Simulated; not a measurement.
# The refractive index n and extinction coefficient k of SnS

SnS, orthorhombic, space group Pnma (No. 62); a = 11.200 Å, b = 3.987 Å and c = 4.334 Å. The program computed the response with r²SCAN, for independent particles, on a mesh of 4 × 8 × 6 k-points with the bands interpolated in between, with Gaussian lines of 0.17 eV full width. The curves follow from the dielectric function for the field along the crystal's 11.20 Å period.

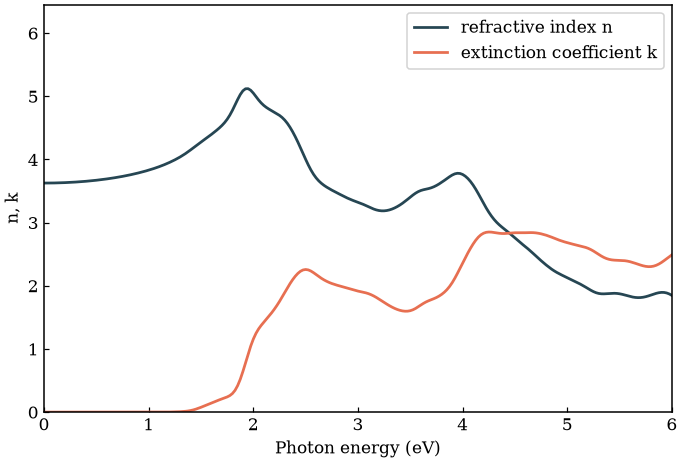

Far below the gap n is 3.63, and at 0.8 eV it has grown to 3.75. The smallest vertical gap is 1.21 eV. n is largest at 1.9 eV, with 5.12. k, which sets how fast the wave dies away, is largest at 4.2 eV (2.85). Past its maximum n falls steeply while k is large: the anomalous dispersion of a strong absorption band.

Local fields are left out. r²SCAN as a rule gives too small a gap, so direct absorption probably starts at a higher energy in the real crystal. Spin–orbit coupling, sizeable for Sn, isn't included.

Measured cost: 2 min on 4 threads of Intel Xeon Platinum 8488C (Sapphire Rapids), shared host (SCF, optical response and bands, r2SCAN, SnS, 8 atoms, k-mesh 2×6×5, cutoff 500 eV, dense mesh 4×8×6).
